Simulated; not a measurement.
**Ionisation potential and electron affinity of Te2Mo (layers cut from the bulk crystal)**

Aim: where the band edges of Te2Mo (layers cut from the bulk crystal) lie below the vacuum, level by level.

Main program and level: unnamed code; density functionals and G0W0, plane waves, PAW, Coulomb interaction cut off across the vacuum.

## 1. Set-up

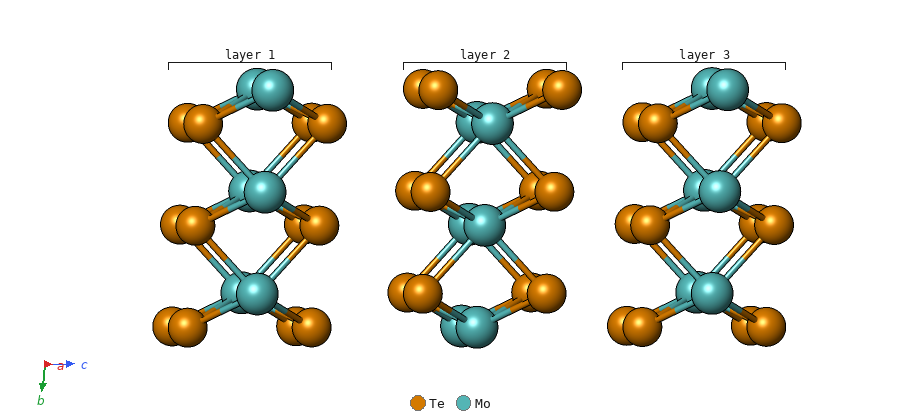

The cell as given, from the side, with the c axis across the page (tellurium orange, molybdenum teal). 2×3×1 cells are drawn.

The cell holds 9 atoms: 6 Te and 3 Mo. Its edges and angles: a = 3.437 Å, b = 3.437 Å, c = 57.100 Å, α = 90.0°, β = 90.0°, γ = 120.0°. It derives from Te2Mo. Regions: layer 1, 3 atoms (2 Te and 1 Mo); layer 2, 3 atoms (2 Te and 1 Mo); layer 3, 3 atoms (2 Te and 1 Mo). Vacuum lies along c.

The structure was relaxed with PBEsol-D3(BJ). In the band run's own cell and settings the largest force is 0.12 eV/Å. The runs that relaxed it are not among those shown. Spin-orbit coupling is left out unless a step names it. The default PAW set here is soft_2. Its files were made with PBE. The Coulomb interaction is cut off across the vacuum.

## 2. PBEsol, 6×6×1 mesh

Levels along a band path, at the cheap level, show where the edges lie and whether the meshes to come will hold them.

This step: DFT, PBEsol, plane waves, PAW.

The input, input.yaml:

```yaml
crystal:
  lattice:
    - [3.4374183584, 0.0, 0.0]
    - [-1.7187091792, 2.9768916218, 0.0]
    - [0.0, 0.0, 57.1]
  atoms:
    - { symbol: Te, position: [0.3333333333, 0.6666666667, 0.351464236] }
    - { symbol: Mo, position: [0.6666666667, 0.3333333333, 0.3832459711] }
    - { symbol: Te, position: [0.3333333333, 0.6666666667, 0.4150962084] }
    - { symbol: Te, position: [0.6666666667, 0.3333333333, 0.4682248637] }
    - { symbol: Mo, position: [0.3333333333, 0.6666666667, 0.5] }
    - { symbol: Te, position: [0.6666666667, 0.3333333333, 0.5317751363] }
    - { symbol: Te, position: [0.3333333333, 0.6666666667, 0.5849037916] }
    - { symbol: Mo, position: [0.6666666667, 0.3333333333, 0.6167540289] }
    - { symbol: Te, position: [0.3333333333, 0.6666666667, 0.648535764] }
  periodic: [true, true, false]
kpoints:
  mp_grid: { grid: [6, 6, 1] }
  band_path:
    path:
      - [0, 0, 0]
      - [0.5, 0, 0]
      - [0.3333333333333, 0.3333333333333, 0]
      - [0, 0, 0]
    npoints: 6
hamiltonian:
  xc: pbesol
scf:
  occupations: { method: fermi_dirac, width: 0.02 }
  n_extra_bands: 7
output:
  eigenvalues: true
  forces: true
  stress: true
```

Started as:

```
> dft run input.yaml --threads 32 --pin off --max-ram 129024MiB --backend cuda --events-out ev --progress --plain --runs-dir out --devices 1 --max-vram 157GiB  # rebuilt from the run's record
```

Numbers of over 12 decimals in the logs are rounded to 6 here.

Output:

```text
scf.n_extra_bands = 7 over 69 filled bands (N_el = 138.0): the run solves 76 bands
GPUs: using 1 of 1 available (devices: 1).
Engine: dft, aarch64-unknown-linux-gnu
Pseudopotentials: kind: paw
Pseudopotential: Te, paw, valence charge 16, recommended cutoff 420 eV (normal), Te.paw
Pseudopotential: Mo, paw, valence charge 14, recommended cutoff 420 eV (normal), Mo.paw
Functional definition: PBEsol
  exchange = pbesol_x
  correlation = pbesol_c
device memory: the entry about to start is reckoned to put 13.9 GiB on a device that reports 182.5 GiB free (of which the cap on the GPU budget leaves the run 157.0 GiB)
GPU FFT provider: cuFFT
GPU libraries: cuBLAS 13.8.1, cuFFT 12.4.0, cuSOLVER 12.3.2
GPU matrix products: emulated (plane waves: as basis.precision tells), large ones in fixed point in workspaces of 1.00 GiB
Crystal: 9 atoms, lattice volume = 584.294 Å³
Basis set: ecut = 420 eV, 11351 PW (Γ), exchange–correlation on 48×48×768 points (8 copies of the dense FFT grid, shifted against one another)
Bands: 76, of which v1, the nominal top of the filled ones, is band 69 counted from 1 (68 counted from 0)
Symmetry: 12 space group operations
Space group: P-6m2 (ITA 187), of the structure as read, at distance tolerance 8.4e-5 Å
k-points: 7 of 36 (time reversal used)
Non-local potential: Te, projectors of the file, l = 0: 2, l = 1: 2, l = 2: 2, l = 3: 2
Non-local potential: Mo, projectors of the file, l = 0: 3, l = 1: 2, l = 2: 2, l = 3: 1
PAW form: soft (Blöchl's): semilocal exchange-correlation on the pseudo side does not see the compensation charge
PAW frozen core: Te, regenerated for the run's functional, and the local potential with it (the file was generated under x = pbe(κ = 0.804, μ = 0.219515), c = pbe(β = 0.066725))
PAW frozen core: Mo, regenerated for the run's functional, and the local potential with it (the file was generated under x = pbe(κ = 0.804, μ = 0.219515), c = pbe(β = 0.066725))
PAW one-centre angular grid: Te, 590 points (default); XC on 64 Gauss nodes
PAW one-centre angular grid: Mo, 590 points (default); XC on 64 Gauss nodes
Initial density: superposition of atomic densities (neutral atoms: chi_scale 0, normalization atom), corrected by the library's trained network
Initial wavefunctions: pseudopotential atomic-orbital guess
GPU buffer pool allocated for 221184 grid points (all kernels)
GPU transforms: local potential and band sums: pruned to the plane-wave sphere, on 24×24×384
Functional: x = pbesol(κ = 0.804, μ = 0.123457), c = pbesol(β = 0.046)
SCF iter   1: F=—  HF=-56103.863412 eV  |F-HF|=—  |Δ(HF+E_count)|=         —  Δρ=3.75e-3  dr2=1.70e-1  ethr=1.77e-3  ⟨swp⟩=12.6  Hψ=3236  notcnv=0
preconditioner: auto → Resta (q_TF=auto, 2.145 Å⁻¹)  ε∞=4.1  [insulator: Δε(μ)=0.626 eV  Ē_g=6.460 eV  σ=0.020 eV  W_gap=1.00  n_scr=80 (ndim 8)  ℏωp=11.3 eV  f_vac=0.636  D(μ)=0.00/eV (n_scr^D=0)  ε∞_Penn≈4.1  vacuum switching on, ρ_ref=3.0e-3 e/Å³]
SCF iter   2: F=—  HF=-56103.864791 eV  |F-HF|=—  |Δ(HF+E_count)|=   1.38e-3  Δρ=2.42e-3  dr2=2.06e-1  ethr=1.23e-4  ⟨swp⟩=4.1  Hψ=1071  notcnv=0  defer=14
SCF iter   3: F=—  HF=-56103.853428 eV  |F-HF|=—  |Δ(HF+E_count)|=   1.14e-2  Δρ=1.31e-3  dr2=1.19e-2  ethr=1.23e-4  ⟨swp⟩=4.6  Hψ=928  notcnv=0  defer=13
SCF iter   4: F=—  HF=-56103.855722 eV  |F-HF|=—  |Δ(HF+E_count)|=   2.29e-3  Δρ=8.74e-4  dr2=1.49e-2  ethr=8.61e-6  ⟨swp⟩=3.7  Hψ=1028  notcnv=0  defer=11
SCF iter   5: F=—  HF=-56103.854860 eV  |F-HF|=—  |Δ(HF+E_count)|=   8.62e-4  Δρ=1.46e-4  dr2=1.97e-4  ethr=8.61e-6  ⟨swp⟩=3.1  Hψ=784  notcnv=0  defer=11
SCF iter   6: F=—  HF=-56103.854287 eV  |F-HF|=—  |Δ(HF+E_count)|=   5.73e-4  Δρ=5.79e-5  dr2=1.28e-4  ethr=1.42e-7  ⟨swp⟩=4.3  Hψ=1189  notcnv=0  defer=11
SCF iter   7: F=—  HF=-56103.854231 eV  |F-HF|=—  |Δ(HF+E_count)|=   5.55e-5  Δρ=4.72e-5  dr2=4.08e-5  ethr=9.27e-8  ⟨swp⟩=2.7  Hψ=736  notcnv=0  defer=11
SCF iter   8: F=—  HF=-56103.855406 eV  |F-HF|=—  |Δ(HF+E_count)|=   1.17e-3  Δρ=1.47e-5  dr2=2.80e-6  ethr=2.95e-8  ⟨swp⟩=3.0  Hψ=760  notcnv=0  defer=11
SCF iter   9: F=—  HF=-56103.855407 eV  |F-HF|=—  |Δ(HF+E_count)|=   1.43e-6  Δρ=5.81e-6  dr2=3.87e-7  ethr=2.03e-9  ⟨swp⟩=3.0  Hψ=1062  notcnv=0  defer=11
SCF iter  10: F=-56103.855407 eV  HF=-56103.855407 eV  |F-HF|=2.41e-8  |Δ(HF+E_count)|=   1.50e-7  Δρ=1.80e-6  dr2=4.39e-8  ethr=7.25e-11  ⟨swp⟩=17.1  Hψ=3311  notcnv=0
SCF 1 converged in 10 iterations: F = -56103.855407 eV  dr2 = 4.39e-8
[...]
device memory: the entry about to start is reckoned to put 15.3 GiB on a device that reports 182.5 GiB free (of which the cap on the GPU budget leaves the run 157.0 GiB)
NSCF: frozen V_eff on 19 k-points
SCF converged after 10 iterations
Free energy (F): -56103.855407 eV
Harris-Foulkes:  -56103.855407 eV  (|F-HF|=2.41e-8)
Internal energy: -56103.855407 eV  (E = F + TS)
E sigma→0 (E₀):  -56103.855407 eV
Fermi energy:    -4.255396 eV
--- Per-component energies (eV) ---
  E_band       = -4089.585082
  E_kinetic    = 2424.909362
  E_local      = -1312080.148272  (includes V_loc(G=0)·N_el)
  E_nonlocal   = -1408.322064
  E_hartree    = 655507.898035
  E_xc         = -1294.705260
  E_vxc        = -1320.117419  (∫ρ·V_xc dr)
  E_paw        = -36943.347857  (= ΣΔE_a)
  E_vpaw       = -2721.597747  (= ΣTr[D̂ρ^β])
  E_aug_tail   = -0.000977  (compensation charges beyond the density's cutoff)
  E_ewald      = 637686.984836
  E_core_change = 2.876789  (= ΣΔE_core)
  E_smearing   = -0.000000  (= −TS)
  E_closure    = -0.000000  (closes the sum)
  Σ components = -56103.855407   (vs F -56103.855407, Δ=0.00e0)
--- Forces (eV/Å), atoms counted from 1 ---
  atom   1  Te     0.00000000     0.00000000    -0.11963984
  atom   2  Mo     0.00000000    -0.00000000    -0.08808253
  atom   3  Te    -0.00000000     0.00000000    -0.04547611
  atom   4  Te     0.00000000    -0.00000000     0.00882412
  atom   5  Mo     0.00000000     0.00000000     0.00000000
  atom   6  Te     0.00000000    -0.00000000    -0.00882412
  atom   7  Te    -0.00000000     0.00000000     0.04547611
  atom   8  Mo     0.00000000    -0.00000000     0.08808253
  atom   9  Te     0.00000000     0.00000000     0.11963984
  max |Σ_I F_I| component: 4.63e-17 eV/Å
--- 2D stress c σ (N/m, compression-positive) ---
        7.268533       0.000000       0.000000
        0.000000       7.268533       0.000000
        0.000000       0.000000       0.000000
  P = ½ c Tr σ = 7.2685 N/m
--- Band table (eV; the first three rows and the last of 7) ---
[... rows of the band table ...]
  ° read free of the cell's end (the report's vacuum.weakly_bound_levels)
```

Wall time 1.9 s (1 × NVIDIA GB200 with 32 threads of Arm Neoverse V2, shared host); peak memory 1.2 GiB.

Numbers from this step:

```
filled bands                    : 69
gap                             : 0.6275 eV
valence top at                  : k = (0.083, 0.000, 0.000)
conduction bottom at            : k = (0.222, 0.222, 0.000)
least direct gap                : 1.093 eV
cell height                     : 57.10 Å
thickness between outer atoms   : 16.96 Å
ionisation potential (top face) : 4.563 eV
electron affinity (top face)    : 3.936 eV
```

The gap is indirect, with the least direct gap 0.47 eV higher.

## 3. r2SCAN, 6×6×1 mesh

r2SCAN sits between gradient functionals and hybrids in what it does to gaps, at little more than semilocal cost.

This step: DFT, r2SCAN, plane waves, PAW.

input.yaml: that of step 2 with these lines changed.

```diff
@@ -20,11 +20,12 @@
     path:
-      - [0, 0, 0]
-      - [0.5, 0, 0]
-      - [0.3333333333333, 0.3333333333333, 0]
-      - [0, 0, 0]
-    npoints: 6
+      - [0.0, 0.0, 0.0]
+      - [0.5, 0.0, 0.0]
+      - [0.3333333333, 0.3333333333, 0.0]
+      - [0.0833333333, 0.0, 0.0]
+      - [0.2222222222, 0.2222222222, 0.0]
+    npoints: 1
 hamiltonian:
-  xc: pbesol
+  xc: r2scan
 scf:
-  occupations: { method: fermi_dirac, width: 0.02 }
+  occupations: { method: fixed }
   n_extra_bands: 7
```

Output:

```text
[...]
GPUs: using 1 of 1 available (devices: 1).
[...]
GPU FFT provider: cuFFT
GPU libraries: cuBLAS 13.8.1, cuFFT 12.4.0, cuSOLVER 12.3.2
[...]
Crystal: 9 atoms, lattice volume = 584.294 Å³
Basis set: ecut = 500 eV, 14909 PW (Γ), exchange–correlation on 108×108×1728 points (64 copies of the dense FFT grid, shifted against one another)
Bands: 76, of which v1, the nominal top of the filled ones, is band 69 counted from 1 (68 counted from 0)
[... 1 set-up line left out ...]
[...]
k-points: 7 of 36 (time reversal used)
[...]
GPU buffer pool allocated for 314928 grid points (all kernels)
GPU transforms: local potential: pruned to the plane-wave sphere, on 25×25×432; band sums: pruned to the plane-wave sphere, on 27×27×432
[...]
Internal energy: -56873.791365 eV  (E = F + TS)
E sigma→0 (E₀):  -56873.791365 eV
Fermi energy:    -4.650797 eV
[...]
--- Forces (eV/Å), atoms counted from 1 ---
  atom   1  Te    -0.00000000     0.00000000    -0.28904671
  atom   2  Mo     0.00000000    -0.00000000    -0.09455717
  atom   3  Te     0.00000000     0.00000000    -0.14203319
  atom   4  Te     0.00000000    -0.00000000     0.10374897
  atom   5  Mo     0.00000000     0.00000000     0.00000000
  atom   6  Te     0.00000000    -0.00000000    -0.10374897
  atom   7  Te    -0.00000000     0.00000000     0.14203319
  atom   8  Mo    -0.00000000    -0.00000000     0.09455717
  atom   9  Te    -0.00000000     0.00000000     0.28904671
  max |Σ_I F_I| component: 1.39e-17 eV/Å
--- 2D stress c σ (N/m, compression-positive) ---
       16.232250      -0.000000       0.000000
        0.000000      16.232250       0.000000
        0.000000       0.000000       0.000000
  P = ½ c Tr σ = 16.2322 N/m
--- Band table (eV; the first three rows and the last of 7) ---
[... rows of the band table ...]
  ° read free of the cell's end (the report's vacuum.weakly_bound_levels)
[key lines of the parts left out:]
SCF converged after 10 iterations
Free energy (F): -56873.791365 eV
```

The job ended after 2.1 s (1 × NVIDIA GB200 with 32 threads; peak memory 1.9 GiB).

This step gave:

```
gap                             : 0.7727 eV
valence top at                  : Γ
conduction bottom at            : k = (0.222, 0.222, 0.000)
least direct gap                : 1.223 eV
cell height                     : 57.10 Å
thickness between outer atoms   : 16.96 Å
ionisation potential (top face) : 4.651 eV
electron affinity (top face)    : 3.878 eV
```

The gap stands +0.15 eV against PBEsol.

## 4. HSE06, 6×6×1 mesh

The screened hybrid is the usual rung above semilocal functionals: a quarter of exact exchange, cut off beyond a few ångström.

This step: DFT, HSE06, plane waves, PAW.

input.yaml: that of step 3 with these lines changed.

```diff
@@ -27,3 +27,3 @@
 hamiltonian:
-  xc: r2scan
+  xc: hse06
 scf:
@@ -33,3 +33 @@
   eigenvalues: true
-  forces: true
-  stress: true
```

Output:

```text
[...]
GPUs: using 1 of 1 available (devices: 1).
[...]
davidson cushion auto → on  (no smearing: the cushion is to keep the highest requested band from converging to the state above it; pin scf.eigensolver.cushion to override)
[...]
GPU FFT provider: cuFFT
GPU libraries: cuBLAS 13.8.1, cuFFT 12.4.0, cuSOLVER 12.3.2
[...]
Crystal: 9 atoms, lattice volume = 584.294 Å³
Basis set: ecut = 420 eV, 11351 PW (Γ)
[...]
Free energy (F): -56782.387381 eV
Frozen-core exchange: fock
[...]
Internal energy: -56782.387381 eV  (E = F + TS)
E sigma→0 (E₀):  -56782.387381 eV
Fermi energy:    -4.805823 eV
[...]
--- Band table (eV; the first three rows and the last of 7) ---
[... rows of the band table ...]
  the weakly bound empty levels are not read free of the cell's end (exact_exchange)
```

Elapsed: 14 s, on 1 × NVIDIA GB200 with 32 threads; peak memory 3.8 GiB.

This step gave:

```
gap                             : 1.026 eV
valence top at                  : Γ
conduction bottom at            : k = (0.222, 0.222, 0.000)
least direct gap                : 1.518 eV
ionisation potential (top face) : 4.806 eV
electron affinity (top face)    : 3.780 eV
```

The gap stands +0.40 eV against PBEsol.

## 5. G0W0@PBEsol, 610 bands, 9×9×1 mesh

Now the one-shot GW correction: screening in the RPA, then the self-energy of the levels asked for.

This step: G0W0 on PBEsol, plane waves, PAW.

input.yaml: that of step 4 with these lines changed.

```diff
@@ -17,17 +17,12 @@
 kpoints:
-  mp_grid: { grid: [6, 6, 1] }
-  band_path:
-    path:
-      - [0.0, 0.0, 0.0]
-      - [0.5, 0.0, 0.0]
-      - [0.3333333333, 0.3333333333, 0.0]
-      - [0.0833333333, 0.0, 0.0]
-      - [0.2222222222, 0.2222222222, 0.0]
-    npoints: 1
+  mp_grid: { grid: [9, 9, 1] }
 hamiltonian:
-  xc: hse06
+  xc: pbesol
 scf:
   occupations: { method: fixed }
-  n_extra_bands: 7
-output:
-  eigenvalues: true
+gw:
+  n_empty_bands: 541
+  ecut_chi: 55
+  qp_bands: [v2, c2]
+  qp_kpoints: band_edges
+  screening: { model: contour_deformation }
```

Output:

```text
GPUs: using 1 of 1 available (devices: 1).
[...]
Crystal: 9 atoms, lattice volume = 584.294 Å³
Basis set: ecut = 420 eV, 11351 PW (Γ)
Bands: 83, of which v1, the nominal top of the filled ones, is band 69 counted from 1 (68 counted from 0)
[... 1 set-up line left out ...]
[...]
k-points: 12 of 81 (time reversal used)
[...]
3    71     -3.3248   -13.9381    -3.7578   -18.3899  0.7197    -2.6130    -2.6308  root
[...]
11    68     -4.9498   -17.8141     0.4727   -17.6874  0.7183    -4.6060    -4.6039  root
    11    69     -4.7828   -18.2279     0.3635   -18.2689  0.7204    -4.3807    -4.3783  root
    11    70     -3.6879   -12.8754    -3.3001   -16.7836  0.7455    -3.0708    -3.0799  root
    11    71     -3.5548   -15.4346    -3.6822   -19.8783  0.7181    -2.7752    -2.7933  root
[key lines of the parts left out:]
SCF converged after 11 iterations
Free energy (F): -56103.854720 eV
Fermi energy:    -4.581127 eV
```

Elapsed: 56 s, on 1 × NVIDIA GB200 with 32 threads; peak memory 4 GiB; 3.1 min of CPU time.

This step gave:

```
bands summed                                 : 610
plane waves in the screening matrix          : 525
G0W0 gap on the mesh                         : 0.9128 eV
k of the valence top                         : 0, 0, 0
k of the conduction bottom                   : 0.2222, 0.2222, 0
starting gap on the mesh                     : 0.6431 eV
least direct G0W0 gap on the computed points : 1.298 eV
```

The gap on the mesh goes from 0.64 eV to 0.91 eV, a correction of +0.27 eV. Between the two edge states, bare exchange in place of the xc potential would open the gap by 3.98 eV, and correlation takes back 3.72 eV.

## 6. G0W0@PBEsol, 1395 bands, 9×9×1 mesh

Another rung: the empty bands reach about as high as the screening cutoff, so the two stay in balance.

input.yaml: that of step 5 with these lines changed.

```diff
@@ -22,5 +22,6 @@
   occupations: { method: fixed }
+  convergence: { dr2_threshold: 1.0e-10 }
 gw:
-  n_empty_bands: 541
-  ecut_chi: 55
+  n_empty_bands: 1326
+  ecut_chi: 100.0
   qp_bands: [v2, c2]
```

Output:

```text
GPUs: using 1 of 1 available (devices: 1).
[...]
Crystal: 9 atoms, lattice volume = 584.294 Å³
Basis set: ecut = 420 eV, 11351 PW (Γ)
Bands: 83, of which v1, the nominal top of the filled ones, is band 69 counted from 1 (68 counted from 0)
[... 1 set-up line left out ...]
[...]
k-points: 12 of 81 (time reversal used)
[...]
1    71     -2.1969   -13.0587    -4.0050   -17.4294  0.7316    -1.8272    -1.8312  root
[...]
11    68     -4.9496   -17.8141     0.2220   -17.6874  0.7126    -4.8545    -4.8543  root
    11    69     -4.7826   -18.2279     0.0946   -18.2690  0.7144    -4.6474    -4.6471  root
    11    70     -3.6878   -12.8754    -3.5224   -16.7836  0.7414    -3.2989    -3.3021  root
    11    71     -3.5547   -15.4346    -3.9571   -19.8783  0.7110    -3.0613    -3.0682  root
[key lines of the parts left out:]
SCF converged after 15 iterations
Free energy (F): -56103.854720 eV
Fermi energy:    -4.580971 eV
```

Run time: 3.3 min. Hardware: 1 × NVIDIA GB200 with 32 threads; peak memory 8.5 GiB.

Numbers from this step:

```
bands summed                                 : 1395
plane waves in the screening matrix          : 1311
G0W0 gap on the mesh                         : 0.9864 eV
k of the valence top                         : 0, 0, 0
k of the conduction bottom                   : 0.2222, 0.2222, 0
starting gap on the mesh                     : 0.6431 eV
least direct G0W0 gap on the computed points : 1.345 eV
```

Against the run with 9×9×1 mesh, 541 empty bands, screening to 55 eV, the gap moves by +0.07 eV.

## 7. Edges on one scale

Energies in eV below the vacuum level of the top face. Times are wall times on 1 × NVIDIA GB200 with 32 threads of Arm Neoverse V2, shared host, good to a factor of about two.

| level | mesh | ionisation potential | electron affinity | difference | time |
| --- | --- | --- | --- | --- | --- |
| PBEsol | 6×6×1 | 4.56 | 3.94 | 0.63 | 1.9 s |
| r2SCAN | 6×6×1 | 4.65 | 3.88 | 0.77 | 2.1 s |
| HSE06 | 6×6×1 | 4.81 | 3.78 | 1.03 | 14 s |
| G0W0@PBEsol, 610 bands | 9×9×1 | 4.21 | 3.30 | 0.91 | 56 s |
| G0W0@PBEsol, 1395 bands | 9×9×1 | 4.53 | 3.55 | 0.99 | 3.3 min |

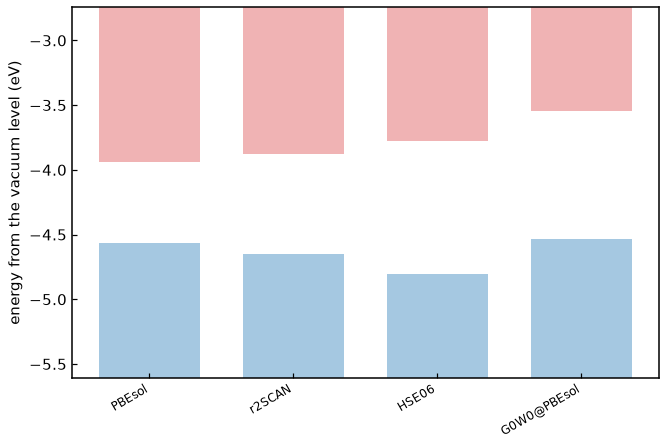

Valence (lower) and conduction (upper) bands against the vacuum level.

## 8. What came out

```json
{
 "PBEsol": "IP 4.56 eV, EA 3.94 eV",
 "r2SCAN": "IP 4.65 eV, EA 3.88 eV",
 "HSE06": "IP 4.81 eV, EA 3.78 eV",
 "G0W0@PBEsol, 1395 bands (short of the band limit)": "IP 4.53 eV, EA 3.55 eV",
 "estimated G0W0 limit": "IP 4.78 eV, EA 3.74 eV",
 "known limits": "not at the basis limit; coarse mesh for a sheet; no spin-orbit coupling"
}
```

What this shows: From 610 to 1395 bands the ionisation potential grows by +0.32 eV while the gap changes by +0.07 eV. A line in one over the bands estimates limits of 4.78 eV and 3.74 eV. Absolute G0W0 levels, the valence edge above all, usually converge more slowly with bands than the gap, and all values hold for this one mesh. The mesh in the plane is coarse for a sheet; gap and any exciton binding can still move on denser ones. The many-body steps are scalar-relativistic: spin-orbit coupling is not in them.

[Paths, hosts, dates, memory and timing lines, banners, echoed tables and standing remarks are left out of the program output.]

[Logs are printed without paths, hosts, clocks, repeated set-up lines and the standing remarks that a program may print on its own settings, such as how far it seeks lower states.]

[Runs of the session that timed out or met a known fault of the program may be left out.]

[Cells called generated may have been cut or substituted from an entry of the Crystallography Open Database or the Materials Project.]

[Hosts, paths, dates, database ids (printed as entryN), source tags and the programs' standing remarks are cut or masked in the printed files.]
